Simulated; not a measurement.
# Si3N4 (P6_3/m):V_Si, thermodynamic levels from a 126-atom cell, part 2 of 2

Charge states of V_Si in Si3N4 (P6_3/m), set against the band edges. Model: a cell of 126 host atoms with 1 Si taken out.

Place-levels on PBEsol runs: charge-transition levels and formation energies with image-charge correction and potential alignment at the atomic sites; PAW set soft_1.

So far: The starting structure; What was run first.

### 3. Placing the levels, PBEsol

A charged cell interacts with its images and the background, and its potential has another zero than the host's. place-levels removes the first by a point-charge model, screened by the static dielectric constant since the ions have relaxed around the charge, and the second by comparing potentials at atoms far from the defect.

The host is a run of the defect-free crystal in the same cutoffs, grids and k-points, so that basis and sampling errors cancel in part in the differences. Its band edges come from a run of the primitive cell that searches the zone for them. The host is run in a cell of 42 atoms on a matching mesh. Chemical potentials are energies per atom of Si (diamond), run with the same functional and cutoff.

levels.point.yaml reads:

```yaml
host:
  run: host.point.run
  levels_from: { run: edges.point.run }
states: [qm4.point.run, qm3_M1.point.run, qm2.point.run, qm2_M2.point.run, qm1_M1.point.run, qm1_M3.point.run, q0.point.run, q0_M2.point.run]
geometry_from:
  qm4.point.run: qm4.relax.run
  qm3_M1.point.run: qm3_M1.relax.run
  qm2.point.run: qm2.relax_smeared.run
  qm2_M2.point.run: qm2_M2.relax.run
  qm1_M1.point.run: qm1_M1.relax.run
  qm1_M3.point.run: qm1_M3.relax.run
  q0.point.run: q0.relax.run
  q0_M2.point.run: q0_M2.relax.run
  host.point.run: host.relax.run
chemical_potentials:
  Si:
    energy: -621.49341
    dataset: <sha256 of the dataset>
epsilon: [4.29, 4.29, 4.37]
static_epsilon: [8.29, 8.29, 8.25]
vertical:
  - { from: qm4.point.run, to: qm4.point_neutral.run }
  - { from: qm3_M1.point.run, to: qm3_M1.point_neutral.run }
  - { from: qm2.point.run, to: qm2.point_neutral.run }
  - { from: qm2_M2.point.run, to: qm2_M2.point_neutral.run }
  - { from: qm1_M1.point.run, to: qm1_M1.point_neutral.run }
  - { from: qm1_M3.point.run, to: qm1_M3.point_neutral.run }
```

Started as:

```
dft place-levels levels.point.yaml -- --threads 4 --pin off --max-ram 15073MiB
```

Numbers of over 12 decimals in the logs are rounded to 6 here.

What it wrote:

```text
[... repeated set-up lines and file paths are left out, and long positions are rounded to six places ...]
(0/-1) 0.157 eV above the valence edge, 4.030 eV under the conduction edge
(-1/-2) 0.966 eV above the valence edge, 3.220 eV under the conduction edge
(-2/-3) 1.545 eV above the valence edge, 2.641 eV under the conduction edge
(-3/-4) 2.334 eV above the valence edge, 1.852 eV under the conduction edge
formation energy of charge 0: +12.142 eV with the Fermi level at the valence edge
formation energy of charge -1: +12.299 eV with the Fermi level at the valence edge
formation energy of charge -2: +13.265 eV with the Fermi level at the valence edge
formation energy of charge -3: +14.810 eV with the Fermi level at the valence edge
formation energy of charge -4: +17.144 eV with the Fermi level at the valence edge
vertical -4 to 0: no energy, since no alignment is typed
  the change from vertical[0].from (qm4.point.run) to vertical[0].to (qm4.point_neutral.run): by its potential at epsilon [4.29, 4.29, 4.37] it stands at 0.366 0.454 0.583, with an rms radius of about 4.6 Å (2.9 2.7 2.4 Å across the planes of the cell's [...]
vertical -3 to 0: no energy, since no alignment is typed
  the change from vertical[1].from (qm3_M1.point.run) to vertical[1].to (qm3_M1.point_neutral.run): by its spins about the atoms it stands at 0.376 0.452 0.583, with an rms radius of about 2.9 Å (1.5 1.9 1.7 Å across the planes of the cell's vectors); [...]
vertical -2 to 0: no energy, since no alignment is typed
  the change from vertical[2].from (qm2.point.run) to vertical[2].to (qm2.point_neutral.run): by its potential at epsilon [4.29, 4.29, 4.37] it stands at 0.358 0.453 0.584, with an rms radius of about 5.1 Å (3.3 2.9 2.7 Å across the planes of the cell's [...]
vertical -2 to 0: no energy, since no alignment is typed
  the change from vertical[3].from (qm2_M2.point.run) to vertical[3].to (qm2_M2.point_neutral.run): by its spins about the atoms it stands at 0.346 0.441 0.583, with an rms radius of about 3.0 Å (1.8 1.8 1.7 Å across the planes of the cell's vectors); [...]
vertical -1 to 0: no energy, since no alignment is typed
  the change from vertical[4].from (qm1_M1.point.run) to vertical[4].to (qm1_M1.point_neutral.run): by its potential at epsilon [4.29, 4.29, 4.37] it stands at 0.525 0.498 0.032, with an rms radius of about 6.1 Å (3.9 3.2 3.4 Å across the planes of the cell's [...]
vertical -1 to 0: no energy, since no alignment is typed
  the change from vertical[5].from (qm1_M3.point.run) to vertical[5].to (qm1_M3.point_neutral.run): by its potential at epsilon [4.29, 4.29, 4.37] it stands at 0.533 0.471 0.104, with an rms radius of about 6.4 Å (4.3 3.3 3.4 Å across the planes of the cell's [...]
  edges by pbesol of host.levels_from (edges.point.run), its mesh sampled to repeats of 26.19 Å (the valence edge +0.130 eV and the conduction edge -0.336 eV from those of the host's own run), gap 4.186 eV; the host is sampled to repeats of 26.41 Å
  the defect's cells are sampled to repeats of 26.41 Å, like sampling
  charge 0: +0.000 eV for its dipole among its images, +0.001 omitted
  charge -1: -60322.4748 eV with its correction of +0.390 eV, at epsilon [8.29, 8.29, 8.25], aligned at sites: -0.1714 eV, mean over 89 atomic sites at or beyond 4.37 Å from the defect at [0.3528, 0.4732, 0.5833], with +0.018088 for the charge's moments and [...]
  charge -2: -60313.3869 eV with its correction of +1.158 eV, at epsilon [8.29, 8.29, 8.25], aligned at sites: -0.1424 eV, mean over 89 atomic sites at or beyond 4.37 Å from the defect at [0.3528, 0.4732, 0.5833], with +0.014968 for the charge's moments and [...]
  states[3] (qm2_M2.point.run): levels filled in part (TS 0.003 eV): its energy is of no whole electron's
  charge -3: -60303.7197 eV with its correction of +2.303 eV, at epsilon [8.29, 8.29, 8.25], aligned at sites: -0.1127 eV, mean over 89 atomic sites at or beyond 4.37 Å from the defect at [0.3528, 0.4732, 0.5833], with +0.017932 for the charge's moments and [...]
  charge -4: -60293.2635 eV with its correction of +3.896 eV, at epsilon [8.29, 8.29, 8.25], aligned at sites: -0.1009 eV, mean over 89 atomic sites at or beyond 4.37 Å from the defect at [0.3528, 0.4732, 0.5833], with +0.007716 for the charge's moments and [...]
  charge 0: states[6] (q0.point.run) stands 0.301 eV higher, with a moment of 0.00 μB against 2.00
  states[6] (q0.point.run): levels filled in part (TS 0.006 eV): its energy is of no whole electron's
  charge -1: states[4] (qm1_M1.point.run) stands 0.072 eV higher, with a moment of 1.00 μB against 3.00
  charge -2: states[2] (qm2.point.run) stands 0.197 eV higher, with a moment of 0.00 μB against 2.00
  states[2] (qm2.point.run): levels filled in part (TS 0.008 eV): its energy is of no whole electron's
  of states[5] (qm1_M3.point.run): it parts from the run at its places by a charge that spreads by about 3.4 Å along one vector (1.5 Å or more is wide), by its potential at epsilon [4.29, 4.29, 4.37], taken for that of held ions (one typed too small widens [...]
  of states[3] (qm2_M2.point.run): it parts from the run at its places by a charge that spreads by about 1.7 Å along one vector (1.5 Å or more is wide), by the spins about the atoms, where the cell does not tell a trapped carrier from a band state. [...]
  of states[1] (qm3_M1.point.run): it parts from the run at its places by a charge that spreads by about 1.7 Å along one vector (1.5 Å or more is wide), by the spins about the atoms, where the cell does not tell a trapped carrier from a band state. [...]
  of states[0] (qm4.point.run): it parts from the run at its places by a charge that spreads by about 2.4 Å along one vector (1.5 Å or more is wide), by its potential at epsilon [4.29, 4.29, 4.37], taken for that of held ions (one typed too small widens it), [...]
  of states[4] (qm1_M1.point.run): it parts from the run at its places by a charge that spreads by about 3.4 Å along one vector (1.5 Å or more is wide), by its potential at epsilon [4.29, 4.29, 4.37], taken for that of held ions (one typed too small widens [...]
  of states[2] (qm2.point.run): it parts from the run at its places by a charge that spreads by about 2.7 Å along one vector (1.5 Å or more is wide), by its potential at epsilon [4.29, 4.29, 4.37], taken for that of held ions (one typed too small widens it), [...]
  of vertical[0].from (qm4.point.run): it parts from the run at its places by a charge that spreads by about 2.4 Å along one vector (1.5 Å or more is wide), by its potential at epsilon [4.29, 4.29, 4.37], taken for that of held ions (one typed too small [...]
  vertical[0].to (qm4.point_neutral.run): levels filled in part (TS 0.009 eV): its energy is of no whole electron's
  of vertical[1].from (qm3_M1.point.run): it parts from the run at its places by a charge that spreads by about 1.7 Å along one vector (1.5 Å or more is wide), by the spins about the atoms, where the cell does not tell a trapped carrier from a band state. [...]
  vertical[1].to (qm3_M1.point_neutral.run): levels filled in part (TS 0.012 eV): its energy is of no whole electron's
  vertical[2].from (qm2.point.run): levels filled in part (TS 0.008 eV): its energy is of no whole electron's
  of vertical[2].from (qm2.point.run): it parts from the run at its places by a charge that spreads by about 2.7 Å along one vector (1.5 Å or more is wide), by its potential at epsilon [4.29, 4.29, 4.37], taken for that of held ions (one typed too small [...]
  vertical[2].to (qm2.point_neutral.run): levels filled in part (TS 0.012 eV): its energy is of no whole electron's
  vertical[3].from (qm2_M2.point.run): levels filled in part (TS 0.003 eV): its energy is of no whole electron's
  of vertical[3].from (qm2_M2.point.run): it parts from the run at its places by a charge that spreads by about 1.7 Å along one vector (1.5 Å or more is wide), by the spins about the atoms, where the cell does not tell a trapped carrier from a band state. [...]
  vertical[3].to (qm2_M2.point_neutral.run): levels filled in part (TS 0.011 eV): its energy is of no whole electron's
  of vertical[4].from (qm1_M1.point.run): it parts from the run at its places by a charge that spreads by about 3.4 Å along one vector (1.5 Å or more is wide), by its potential at epsilon [4.29, 4.29, 4.37], taken for that of held ions (one typed too small [...]
  vertical[4].to (qm1_M1.point_neutral.run): levels filled in part (TS 0.010 eV): its energy is of no whole electron's
  of vertical[5].from (qm1_M3.point.run): it parts from the run at its places by a charge that spreads by about 3.4 Å along one vector (1.5 Å or more is wide), by its potential at epsilon [4.29, 4.29, 4.37], taken for that of held ions (one typed too small [...]
  vertical[5].to (qm1_M3.point_neutral.run): levels filled in part (TS 0.011 eV): its energy is of no whole electron's
```

The job ended after 1.2 s (4 threads of Arm Neoverse V2, shared host).

Under PBEsol the gap is 4.19 eV, (0/−1) 0.16, (−1/−2) 0.97, (−2/−3) 1.55, (−3/−4) 2.33 eV.

Levels between the charges placed, in eV above the valence top:

```csv
,gap (eV),(0/−1),(−1/−2),(−2/−3),(−3/−4)
PBEsol,4.19,0.16,0.97,1.55,2.33
```

Corrections by state:

```csv
charge,moment (μB),image terms and alignment (eV),band filling (eV),ε used,"over the lowest of its charge, as the program ranks them, band filling apart (eV)"
0,2.0,0.000,-,-,0.000
−1,3.0,0.390,-,"principal values (8.25, 8.29, 8.29)",0.000
−2,2.0,1.158,-,"principal values (8.25, 8.29, 8.29)",0.000
−3,1.0,2.303,-,"principal values (8.25, 8.29, 8.29)",0.000
−4,0.0,3.896,-,"principal values (8.25, 8.29, 8.29)",0.000
0,0.0,0.000,-,-,0.301
−1,1.0,0.389,-,"principal values (8.25, 8.29, 8.29)",0.072
−2,0.0,1.170,-,"principal values (8.25, 8.29, 8.29)",0.197
```

The charged structures listed were also run neutral, and place-levels reads from each pair, by the potential or the spins, how wide the charge is by which they differ; that can be the carrier of either run.

```csv
charge,rms radius (Å),spread where it is widest against the cell (Å),wide from (Å),reading
−1,6.4,3.43,1.51,wide
−2,3.0,1.69,1.51,wide
−3,2.9,1.71,1.51,wide
−4,4.6,2.39,1.51,wide
```

The neutral runs of these pairs need not share the spin of the lowest neutral state, and very wide values only mean spread over the cell.

From the program's caveats on the states, each cut to its opening words:

- charge −1 (3 μB), −1 (1 μB): it parts from the run at its places by a charge that spreads by about 3.4 Å along one vector (1.5 Å or more is wide), by its potential at epsilon [4.29, 4.29, [...]
- charge −2 (2 μB), −3 (1 μB): it parts from the run at its places by a charge that spreads by about 1.7 Å along one vector (1.5 Å or more is wide), by the spins about the atoms, where the [...]
- charge −3 (1 μB): the far atoms show a dipole or second moment of the defect's charge, for which the correction takes or leaves out 0.054 eV: further moments aren't read, and [...]
- charge −4: it parts from the run at its places by a charge that spreads by about 2.4 Å along one vector (1.5 Å or more is wide), by its potential at epsilon [4.29, 4.29, [...]
- charge −2: it parts from the run at its places by a charge that spreads by about 2.7 Å along one vector (1.5 Å or more is wide), by its potential at epsilon [4.29, 4.29, [...]

Chemical potentials of the elements' reference phases, run alike. Formation energies (elemental references), with the Fermi level at the valence top and at the conduction bottom (gap 4.19 eV):

```csv
charge,at valence top (eV),at conduction bottom (eV),correction included (eV)
0,12.14,12.14,0.00
−1,12.30,8.11,0.39
−2,13.26,4.89,1.16
−3,14.81,2.25,2.30
−4,17.14,0.40,3.90
```

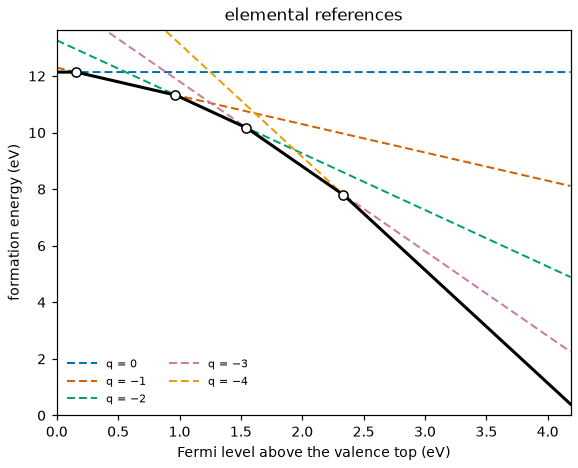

Formation energy against Fermi level; the thick line follows the lowest charge state and circles mark the transition levels.

Charge transition levels, in eV, zero at the valence-band top of the host:

```csv
,conduction bottom,valence top
V_Si,4.19,0.00
```

```csv
,level,energy (eV)
V_Si,(0/−1),0.16
V_Si,(−1/−2),0.97
V_Si,(−2/−3),1.55
V_Si,(−3/−4),2.33
```

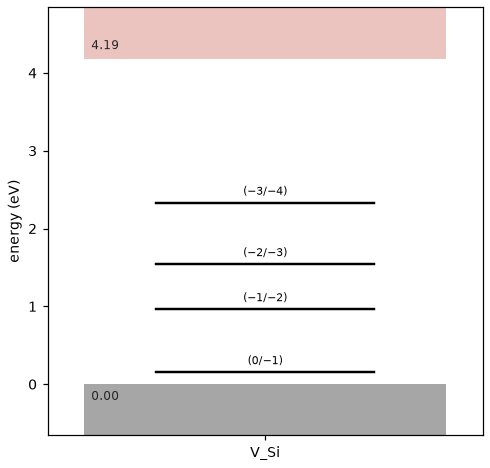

Charge transition levels. Shaded: valence and conduction bands.

### 4. Placing the levels, r2SCAN

r2SCAN on the same structure is run to see how far the result rests on the functional, though not on the errors that semilocal functionals share; the sampling changes too, to one point at (¼, ¼, ¼), so differences hold both changes.

qm4.r2scan/input.yaml reads:

```yaml
crystal:
  checkpoint: "../qm4.relax.run"
  host: checkpoint
total_charge: -4
basis:
  ecutwfc: 500
  xc_grid: 2
hamiltonian:
  xc: r2scan
  pseudopotentials: { kind: paw, paw: { folder: soft_1 } }
kpoints:
  mp_grid: { grid: [1, 1, 1], shift: [0.25, 0.25, 0.25] }
scf:
  occupations: { method: fermi_dirac, width: 0.01 }
  max_iter: 100
output:
  forces: true
  eigenvalues: true
  charged_corrections:
    epsilon: [4.29, 4.29, 4.37]
    static_epsilon: [8.29, 8.29, 8.25]
    defect_position: [0.352834, 0.473222, 0.583333]
checkpoint:
  write: "../qm4.r2scan.run"
  compress: false
  write_wavefunctions: false
  write_every: 100000
```

The job ended after 76 s (4 threads; peak memory 3.7 GiB).

levels.r2scan.yaml reads:

```yaml
host:
  run: host.r2scan.run
  levels_from: { run: edges.r2scan.run }
states: [qm4.r2scan.run, qm3_M1.r2scan.run, qm2.r2scan.run, qm2_M2.r2scan.run, qm1_M1.r2scan.run, qm1_M3.r2scan.run, q0.r2scan.run, q0_M2.r2scan.run]
geometry_from:
  qm4.r2scan.run: qm4.relax.run
  qm3_M1.r2scan.run: qm3_M1.relax.run
  qm2.r2scan.run: qm2.relax_smeared.run
  qm2_M2.r2scan.run: qm2_M2.relax.run
  qm1_M1.r2scan.run: qm1_M1.relax.run
  qm1_M3.r2scan.run: qm1_M3.relax.run
  q0.r2scan.run: q0.relax.run
  q0_M2.r2scan.run: q0_M2.relax.run
  host.r2scan.run: host.relax.run
chemical_potentials:
  Si:
    energy: -639.06578
    dataset: <sha256 of the dataset>
```

Started as:

```
dft place-levels levels.r2scan.yaml -- --threads 4 --pin off --max-ram 15073MiB
```

What it wrote:

```text
(0/-1) 0.513 eV above the valence edge, 4.465 eV under the conduction edge
(-1/-2) 1.185 eV above the valence edge, 3.793 eV under the conduction edge
(-2/-3) 1.871 eV above the valence edge, 3.107 eV under the conduction edge
(-3/-4) 2.560 eV above the valence edge, 2.418 eV under the conduction edge
formation energy of charge 0: +12.207 eV with the Fermi level at the valence edge
formation energy of charge -1: +12.719 eV with the Fermi level at the valence edge
formation energy of charge -2: +13.904 eV with the Fermi level at the valence edge
formation energy of charge -3: +15.775 eV with the Fermi level at the valence edge
formation energy of charge -4: +18.335 eV with the Fermi level at the valence edge
  edges by r2scan of host.levels_from (edges.r2scan.run), its mesh sampled to repeats of 26.19 Å (the valence edge +0.229 eV and the conduction edge -0.339 eV from those of the host's own run), gap 4.978 eV; the host is sampled to repeats of 15.83 Å
[... the lines on each state left out ...]
```

Run time: 0.71 s. Hardware: 4 threads.

Under r2SCAN the gap is 4.98 eV, (0/−1) 0.51, (−1/−2) 1.19, (−2/−3) 1.87, (−3/−4) 2.56 eV; the stage before (PBEsol, at other k-points) gave a gap of 4.19 eV and levels within 0.36 eV of these.

### 5. Cost and result

Levels between neighbouring charges, in eV above each run's own valence top:

```csv
,gap (eV),(0/−1),(−1/−2),(−2/−3),(−3/−4),CPU time a state at this stage (restarts are quicker than cold starts)
"PBEsol, 2×2×2 shifted mesh",4.19,0.16,0.97,1.55,2.33,27 min
"r2SCAN on PBEsol structures, (¼, ¼, ¼)",4.98,0.51,1.19,1.87,2.56,13 min
```

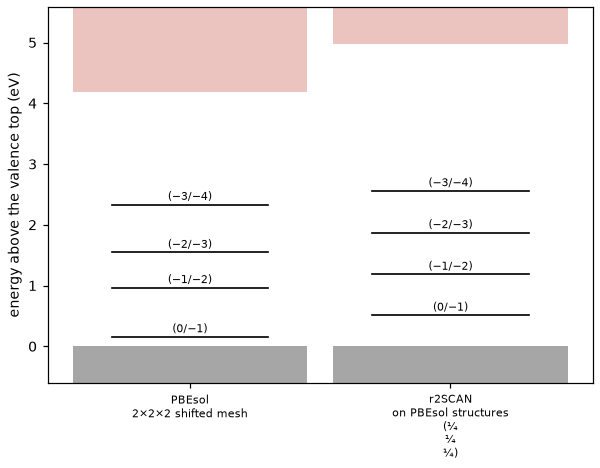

Levels between stable charges at each rung, each against its own band edges (shaded).

### 6. Outcome

- gap of the host: 4.19 eV (PBEsol)
- level (0/minus 1): 0.16 eV above the valence top
- level (minus 1/minus 2): 0.97 eV above the valence top
- level (minus 2/minus 3): 1.55 eV above the valence top
- level (minus 3/minus 4): 2.33 eV above the valence top
- lowest of the charges placed, just above the valence top (0.02 eV): 0
- lowest of the charges placed, just below the conduction bottom (0.02 eV): −4
- lowest formation energy at mid-gap of the charges run, elemental references: 8.53 eV

In words: Of the charges placed (−4, −3, −2, −1 and 0), the lowest changes at 0.16 eV (0/−1), 0.97 eV (−1/−2), 1.55 eV (−2/−3) and 2.33 eV (−3/−4) above the valence top, in a gap of 4.19 eV. (0/−1) lies nearer to a band edge than the share of the finite-size correction in it (0.39 eV), and that correction holds for a localised charge alone. Charges above 0 and below −4 were not placed, so these runs say nothing of levels that involve them. States placed: 0 at 2 μB and 0 μB; −1 at 3 μB and 1 μB; −2 at 2 μB and 0 μB; −3 at 1 μB; −4 at 0 μB. Other spin states or structures, where not listed, weren't placed. Corrections reach 3.9 eV, so the cell is small for these charges and their levels are rough. Keep in mind: the images are only 8.7 Å apart; PBEsol makes the gap too small and tends to spread out bound carriers; where a gas molecule sets a chemical potential or the host's formation energy, its binding is uncorrected; force components of up to 0.14 eV/Å remain in a run at the final settings.

[Logs are printed without paths, hosts, clocks, repeated set-up lines and the standing remarks that a program may print on its own settings, such as how far it seeks lower states.]

[Hosts, paths, dates, database ids (printed as entryN), source tags and the programs' standing remarks are cut or masked in the printed files.]

[Where a table of states has a column of steps, it counts the stored structures, which are thinned; the runs took as many ionic steps or more.]

[A defect's name tells the site on which it was built; relaxed atoms can leave that site.]

[For some hosts the program warned that the k-mesh of the response run may be too coarse for force constants and the static dielectric constant; such warnings are not shown here.]
